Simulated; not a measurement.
**Run report: Cd₄Ag₄H, geometry relaxation (part 1 of 3)**

The run: geometry relaxation of Cd₄Ag₄H (Cmmm, 9 atoms in the cell). Method and program: DFT PBE, scalar-relativistic, plane waves, PAW, no spin polarisation.

The structure derives from a Materials Project entry. It belongs to a series of runs on one base structure; here: 1 H put on empty site 2 of 4 host cells, relaxed. Figures and captions count atoms from 1; the log counts them from 0 in places.

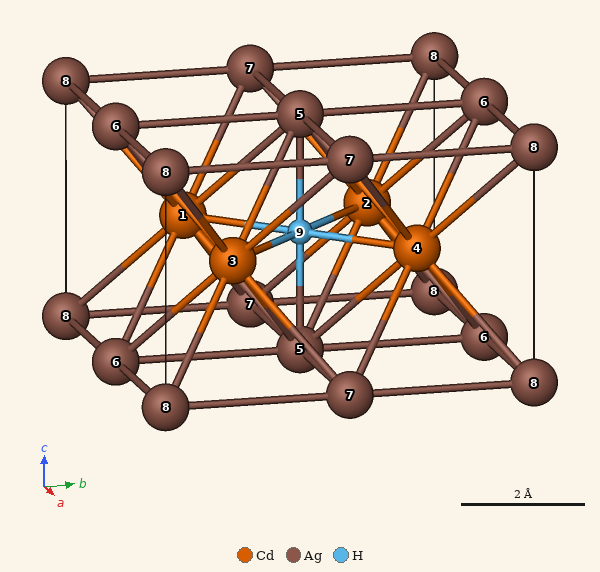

**Figure 1.** The input geometry (ball-and-stick view of the cell of the calculation, seen slightly off an axis; atoms are numbered from 1 in the order of the input).

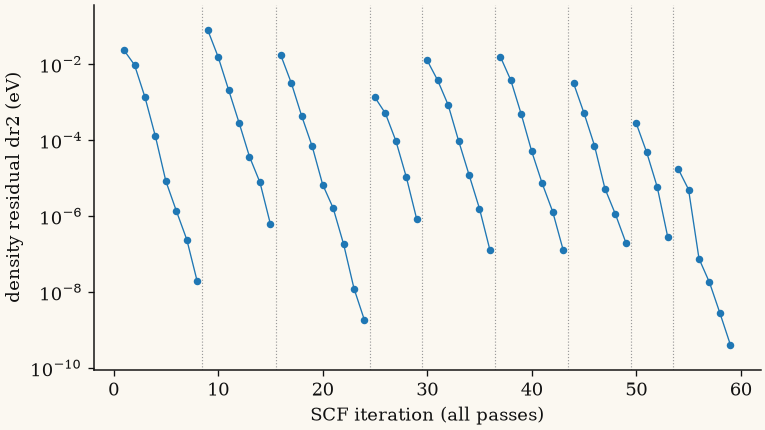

**Figure 2.** Convergence of the self-consistent field: density residual dr2 against the SCF iteration. The dotted lines part the SCF passes of the relaxation: geometry steps, rejected trials and re-solves on a re-selected basis. The 9 passes take 4 to 9 iterations each, 59 in all.

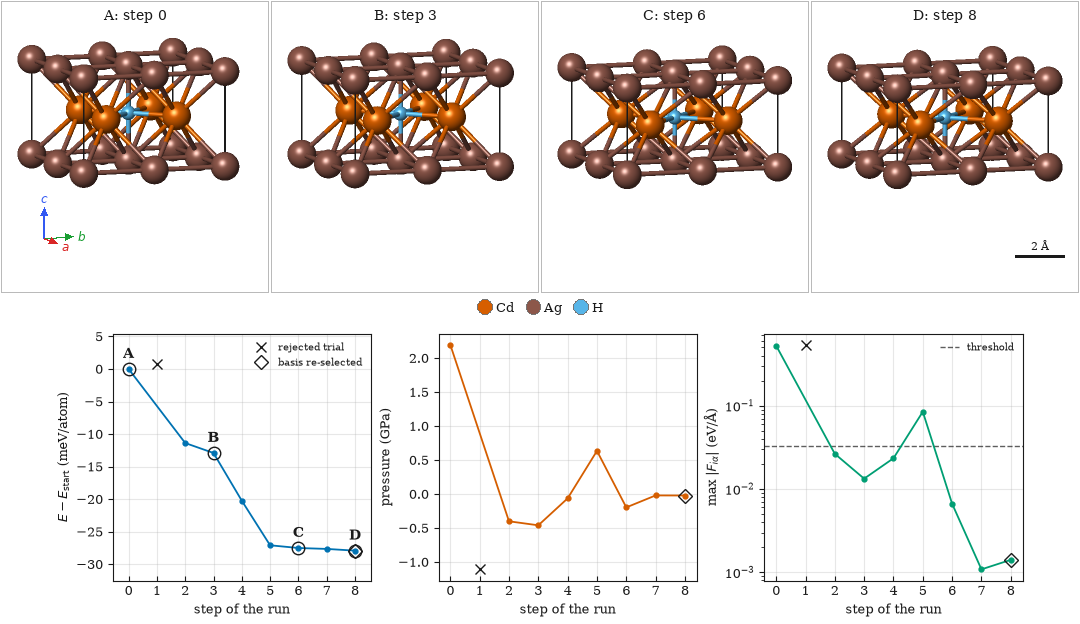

**Figure 3.** Frames of the relaxation (ball-and-stick view of the cell of the calculation, seen slightly off an axis) above the curves, on which the letters mark them (the first geometry is step 0 here and step 1 in the log).

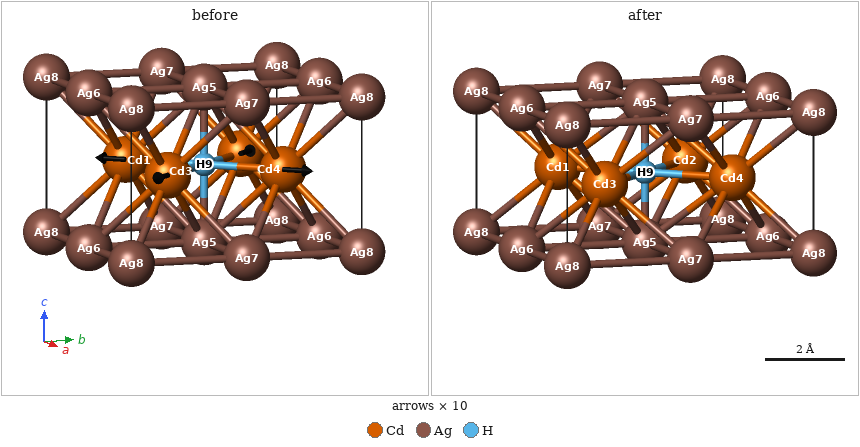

**Figure 4.** Before (left) and after (right) the relaxation, at one scale (ball-and-stick view of the cell of the calculation, seen slightly off an axis). The black arrows give the displacements (without the part carried along by the change of the cell), magnified 10 times. The energy falls by 27.6 meV per atom in 7 geometry steps. Largest force component: 0.53 eV/Å at the start, 0.0014 eV/Å at the end. The pressure goes from 2.19 to −0.02 GPa. The line search rejected the trial step at point 1 (counted from 0) and went back. The largest moves relative to the cell, 0.085 Å, are those of Cd1, Cd2, Cd3 and Cd4. Ag and H stay in place. Cell: a = b 6.249 → 6.674 Å (+6.8 %), c 3.974 → 3.612 Å (−9.1 %). Volume +3.7 %. Distances before and after: Cd1–H9 2.208 → 2.445 Å, Cd2–H9 2.211 → 2.445 Å, Ag5–Ag6 3.124 → 3.337 Å, Ag5–H9 1.987 → 1.806 Å. The space group (tolerance 0.01 Å) goes from Cmmm (No. 65) to P4/mmm (No. 123). A last SCF at the same geometry on a re-selected plane-wave basis shifts the energy by −0.3 meV per atom. (Atoms are counted from 1 in the order of the input.)

The input that produced these results follows, with the program's output.

**Input**
```yaml
crystal:
  lattice:
    - [4.415268303, -4.4217358447, 0.0]
    - [4.415268303, 4.4217358447, 0.0]
    - [0.0, 0.0, 3.9736033525]
  atoms:
    - { symbol: Cd, position: [0.25, 0.25, 0.5] }
    - { symbol: Cd, position: [0.25, 0.75, 0.5] }
    - { symbol: Cd, position: [0.75, 0.25, 0.5] }
    - { symbol: Cd, position: [0.75, 0.75, 0.5] }
    - { symbol: Ag, position: [0.5, 0.5, 0.0] }
    - { symbol: Ag, position: [0.5, 0.0, 0.0] }
    - { symbol: Ag, position: [0.0, 0.5, 0.0] }
    - { symbol: Ag, position: [0.0, 0.0, 0.0] }
    - { symbol: H, position: [0.5, 0.5, 0.5] }
basis:
  ecutwfc: 420
kpoints:
  mp_grid: { grid: [4, 4, 6] }
hamiltonian:
  xc: pbe
scf:
  occupations: { method: gaussian, width: 0.1 }
output:
  forces: true
  stress: true
  eigenvalues: true
relax:
  adjacent_minimum: "off"
  f_tol: 0.0325
  max_steps: 70
  cell: { stress_tol: 0.24 }
```

Command:
```bash
dft run input.yaml --threads 2 --pin off --max-ram 5120MiB --backend cpu --events-out ev --progress --plain --runs-dir out
```

**Log**
```
Engine: dft, aarch64-unknown-linux-gnu
Pseudopotentials: kind: paw
Pseudopotential: Cd, paw, valence charge 20, recommended cutoff 420 eV (normal), Cd.paw
Pseudopotential: Ag, paw, valence charge 19, recommended cutoff 420 eV (normal), Ag.paw
Pseudopotential: H, paw, valence charge 1, recommended cutoff 420 eV (normal), H.paw
Functional definition: PBE
  parameter kappa = 0.804
  parameter beta = 0.06672455060314922
  exchange = pbe_x(kappa = kappa, mu = beta*pi^2/3)
  correlation = pbe_c(beta = beta)
Crystal: 9 atoms, lattice volume = 155.155 Å³
Basis set: ecut = 420 eV, 3053 PW (Γ), exchange–correlation on 90×90×54 points (8 copies of the dense FFT grid, shifted against one another)
Bands: 95, of which v1, the nominal top of the filled ones, is band 79 counted from 1 (78 counted from 0)
Symmetry: 8 space group operations
Space group: Cmmm (ITA 65), of the structure as read, at distance tolerance 5.4e-5 Å
k-points: 28 of 96
Non-local potential: Cd, projectors of the file, l = 0: 3, l = 1: 2, l = 2: 2, l = 3: 1
Non-local potential: Ag, projectors of the file, l = 0: 3, l = 1: 2, l = 2: 2, l = 3: 1
Non-local potential: H, projectors of the file, l = 0: 2, l = 1: 1
PAW form: soft (Blöchl's): semilocal exchange-correlation on the pseudo side does not see the compensation charge
PAW one-centre angular grid: Cd, 590 points (default); XC on 64 Gauss nodes
PAW one-centre angular grid: Ag, 590 points (default); XC on 64 Gauss nodes
PAW one-centre angular grid: H, 110 points (default); XC on 64 Gauss nodes
Initial density: superposition of atomic densities (neutral atoms: chi_scale 0, normalization atom), corrected by the library's trained network
Initial wavefunctions: pseudopotential atomic-orbital guess
Functional: x = pbe(κ = 0.804, μ = 0.2195149727645171), c = pbe(β = 0.06672455060314922)
SCF iter   1: F=—  HF=-63395.200853 eV  |F-HF|=—  |Δ(HF+E_count)|=         —  Δρ=2.64e-3  dr2=2.35e-2  ethr=1.77e-3  ⟨swp⟩=5.3  Hψ=8483  notcnv=0  defer=87
preconditioner: auto → Kerker (q_TF=auto, 2.734 Å⁻¹)  [metal: Δε(μ)=0.039 eV  Ē_g=12.016 eV  σ=0.100 eV  W_gap=0.21  n_scr=46 (ndim 8)  ℏωp=28.7 eV  f_vac=0.000  D(μ)=2.36/eV (n_scr^D=10)]
SCF iter   2: F=—  HF=-63395.199937 eV  |F-HF|=—  |Δ(HF+E_count)|=   9.17e-4  Δρ=1.55e-3  dr2=9.69e-3  ethr=1.49e-5  ⟨swp⟩=2.0  Hψ=3316  notcnv=0  defer=101
SCF iter   3: F=—  HF=-63395.197363 eV  |F-HF|=—  |Δ(HF+E_count)|=   2.57e-3  Δρ=5.47e-4  dr2=1.37e-3  ethr=6.17e-6  ⟨swp⟩=2.0  Hψ=3579  notcnv=0  defer=101
SCF iter   4: F=—  HF=-63395.197005 eV  |F-HF|=—  |Δ(HF+E_count)|=   3.58e-4  Δρ=2.65e-4  dr2=1.27e-4  ethr=8.75e-7  ⟨swp⟩=2.0  Hψ=3213  notcnv=0  defer=101
SCF iter   5: F=—  HF=-63395.196990 eV  |F-HF|=—  |Δ(HF+E_count)|=   1.49e-5  Δρ=7.70e-5  dr2=8.40e-6  ethr=8.07e-8  ⟨swp⟩=2.0  Hψ=3950  notcnv=0  defer=101
SCF iter   6: F=—  HF=-63395.196973 eV  |F-HF|=—  |Δ(HF+E_count)|=   1.73e-5  Δρ=2.72e-5  dr2=1.39e-6  ethr=5.35e-9  ⟨swp⟩=2.0  Hψ=3953  notcnv=0  defer=101
SCF iter   7: F=—  HF=-63395.196972 eV  |F-HF|=—  |Δ(HF+E_count)|=   2.17e-7  Δρ=1.16e-5  dr2=2.44e-7  ethr=8.83e-10  ⟨swp⟩=2.0  Hψ=4466  notcnv=0  defer=101
SCF iter   8: F=-63395.196972 eV  HF=-63395.196972 eV  |F-HF|=9.76e-9  |Δ(HF+E_count)|=   4.01e-8  Δρ=3.39e-6  dr2=1.92e-8  ethr=6.37e-11  ⟨swp⟩=9.7  Hψ=11306  notcnv=0
SCF 1 converged in 8 iterations: F = -63395.196972 eV  dr2 = 1.92e-8
  greatest PAW one-centre occupation: 1.000 electrons in one spin orbital (limit 2), on the Ag atom at site 5 (counted from 0), in its partial waves of l = 0
relax step   1: F+E_penalty+E_count = -63395.19697226 eV  Δ(F+E_penalty+E_count) = +0.000e0 eV  max|allowed force component| = 5.251e-1 eV/Å  Δτ_max = 0.0000 Å  P = +2.194 GPa  Ω = 155.155 Å³  (8 SCF iters, dr2 threshold 1.00e-7 eV, accepted)
Crystal: 9 atoms, lattice volume = 162.930 Å³
Basis set: ecut = 420 eV, 3217 PW (Γ), exchange–correlation on 90×90×54 points (8 copies of the dense FFT grid, shifted against one another)
Initial density: handed on by an earlier stage of this run
Initial wavefunctions: those handed on with the density
iter 1 solved again at ethr=5.09e-5 eV; its pass at ethr=3.10e-3 eV (dr2=7.99e-2 eV) is discarded
SCF iter   1: F=—  HF=-63395.207849 eV  |F-HF|=—  |Δ(HF+E_count)|=         —  Δρ=7.71e-3  dr2=8.12e-2  ethr=5.09e-5  ⟨swp⟩=2.4  Hψ=11628  notcnv=0
preconditioner: auto → Kerker (q_TF=auto, 2.711 Å⁻¹)  [metal: Δε(μ)=0.064 eV  Ē_g=11.734 eV  σ=0.100 eV  W_gap=0.33  n_scr=62 (ndim 8)  ℏωp=28.1 eV  f_vac=0.000  D(μ)=2.91/eV (n_scr^D=10)]
SCF iter   2: F=—  HF=-63395.191811 eV  |F-HF|=—  |Δ(HF+E_count)|=   1.60e-2  Δρ=3.66e-3  dr2=1.58e-2  ethr=5.09e-5  ⟨swp⟩=2.0  Hψ=3129  notcnv=0
SCF iter   3: F=—  HF=-63395.189714 eV  |F-HF|=—  |Δ(HF+E_count)|=   2.10e-3  Δρ=1.17e-3  dr2=2.14e-3  ethr=1.01e-5  ⟨swp⟩=2.0  Hψ=3588  notcnv=0
SCF iter   4: F=—  HF=-63395.189710 eV  |F-HF|=—  |Δ(HF+E_count)|=   4.21e-6  Δρ=3.14e-4  dr2=2.92e-4  ethr=1.36e-6  ⟨swp⟩=2.2  Hψ=3617  notcnv=0
SCF iter   5: F=—  HF=-63395.189579 eV  |F-HF|=—  |Δ(HF+E_count)|=   1.31e-4  Δρ=1.12e-4  dr2=3.71e-5  ethr=1.86e-7  ⟨swp⟩=2.9  Hψ=4630  notcnv=0
SCF iter   6: F=—  HF=-63395.189571 eV  |F-HF|=—  |Δ(HF+E_count)|=   7.31e-6  Δρ=5.25e-5  dr2=7.81e-6  ethr=2.36e-8  ⟨swp⟩=2.0  Hψ=4267  notcnv=0
SCF iter   7: F=-63395.189569 eV  HF=-63395.189569 eV  |F-HF|=4.11e-7  |Δ(HF+E_count)|=   1.79e-6  Δρ=1.42e-5  dr2=6.22e-7  ethr=5.73e-10  ⟨swp⟩=4.4  Hψ=10366  notcnv=0
SCF 2 converged in 7 iterations: F = -63395.189569 eV  dr2 = 6.22e-7
  greatest PAW one-centre occupation: 1.000 electrons in one spin orbital (limit 2), on the Ag atom at site 6 (counted from 0), in its partial waves of l = 0
relax step   2: F+E_penalty+E_count = -63395.18956909 eV  Δ(F+E_penalty+E_count) = +7.403e-3 eV  max|allowed force component| = 5.367e-1 eV/Å  Δτ_max = 0.1426 Å  P = -1.108 GPa  Ω = 162.930 Å³  energy of the carried Pulay correction = -3.808e-3 eV  (7 SCF iters, dr2 threshold 9.00e-7 eV, rejected (line search))
Crystal: 9 atoms, lattice volume = 160.206 Å³
Basis set: ecut = 420 eV, 3137 PW (Γ), exchange–correlation on 90×90×54 points (8 copies of the dense FFT grid, shifted against one another)
iter 1 solved again at ethr=1.06e-5 eV; its pass at ethr=3.10e-3 eV (dr2=1.67e-2 eV) is discarded
SCF iter   1: F=—  HF=-63395.303203 eV  |F-HF|=—  |Δ(HF+E_count)|=         —  Δρ=3.91e-3  dr2=1.73e-2  ethr=1.06e-5  ⟨swp⟩=2.1  Hψ=11781  notcnv=0
preconditioner: auto → Kerker (q_TF=auto, 2.719 Å⁻¹)  [metal: Δε(μ)=0.047 eV  Ē_g=11.784 eV  σ=0.100 eV  W_gap=0.26  n_scr=54 (ndim 8)  ℏωp=28.3 eV  f_vac=0.000  D(μ)=2.49/eV (n_scr^D=10)]
SCF iter   2: F=—  HF=-63395.299817 eV  |F-HF|=—  |Δ(HF+E_count)|=   3.39e-3  Δρ=1.91e-3  dr2=3.23e-3  ethr=1.06e-5  ⟨swp⟩=2.0  Hψ=3242  notcnv=0
SCF iter   3: F=—  HF=-63395.299343 eV  |F-HF|=—  |Δ(HF+E_count)|=   4.74e-4  Δρ=5.84e-4  dr2=4.31e-4  ethr=2.06e-6  ⟨swp⟩=2.0  Hψ=3622  notcnv=0
SCF iter   4: F=—  HF=-63395.299348 eV  |F-HF|=—  |Δ(HF+E_count)|=   4.98e-6  Δρ=1.61e-4  dr2=6.90e-5  ethr=2.75e-7  ⟨swp⟩=2.0  Hψ=3932  notcnv=0
SCF iter   5: F=—  HF=-63395.299352 eV  |F-HF|=—  |Δ(HF+E_count)|=   4.05e-6  Δρ=5.19e-5  dr2=6.84e-6  ethr=4.39e-8  ⟨swp⟩=2.0  Hψ=4170  notcnv=0
SCF iter   6: F=—  HF=-63395.299363 eV  |F-HF|=—  |Δ(HF+E_count)|=   1.16e-5  Δρ=2.97e-5  dr2=1.65e-6  ethr=4.36e-9  ⟨swp⟩=2.0  Hψ=4295  notcnv=0
SCF iter   7: F=—  HF=-63395.299363 eV  |F-HF|=—  |Δ(HF+E_count)|=   3.74e-7  Δρ=7.58e-6  dr2=1.85e-7  ethr=1.05e-9  ⟨swp⟩=2.0  Hψ=4208  notcnv=0
SCF iter   8: F=—  HF=-63395.299363 eV  |F-HF|=—  |Δ(HF+E_count)|=   1.52e-8  Δρ=2.45e-6  dr2=1.24e-8  ethr=1.18e-10  ⟨swp⟩=2.0  Hψ=3244  notcnv=0
SCF iter   9: F=-63395.299363 eV  HF=-63395.299363 eV  |F-HF|=1.21e-9  |Δ(HF+E_count)|=   1.99e-9  Δρ=1.04e-6  dr2=1.82e-9  ethr=1.32e-12  ⟨swp⟩=4.4  Hψ=8517  notcnv=0
SCF 3 converged in 9 iterations: F = -63395.299363 eV  dr2 = 1.82e-9
relax step   3: F+E_penalty+E_count = -63395.29936298 eV  Δ(F+E_penalty+E_count) = -1.024e-1 eV  max|allowed force component| = 2.645e-2 eV/Å  Δτ_max = 0.0641 Å  P = -0.401 GPa  Ω = 160.206 Å³  energy of the carried Pulay correction = -2.495e-3 eV  (9 SCF iters, accepted)
Crystal: 9 atoms, lattice volume = 160.478 Å³
Basis set: ecut = 420 eV, 3145 PW (Γ), exchange–correlation on 90×90×54 points (8 copies of the dense FFT grid, shifted against one another)
iter 1 solved again at ethr=9.18e-7 eV; its pass at ethr=3.10e-3 eV (dr2=1.44e-3 eV) is discarded
```

Timing: the PBE cell relaxation behind this (9 atoms in its input) took 2 min of wall time on 2 threads of Arm Neoverse V2, with a peak memory of 0.66 GiB. The machine was shared, so the time is rough. The program was a development build.
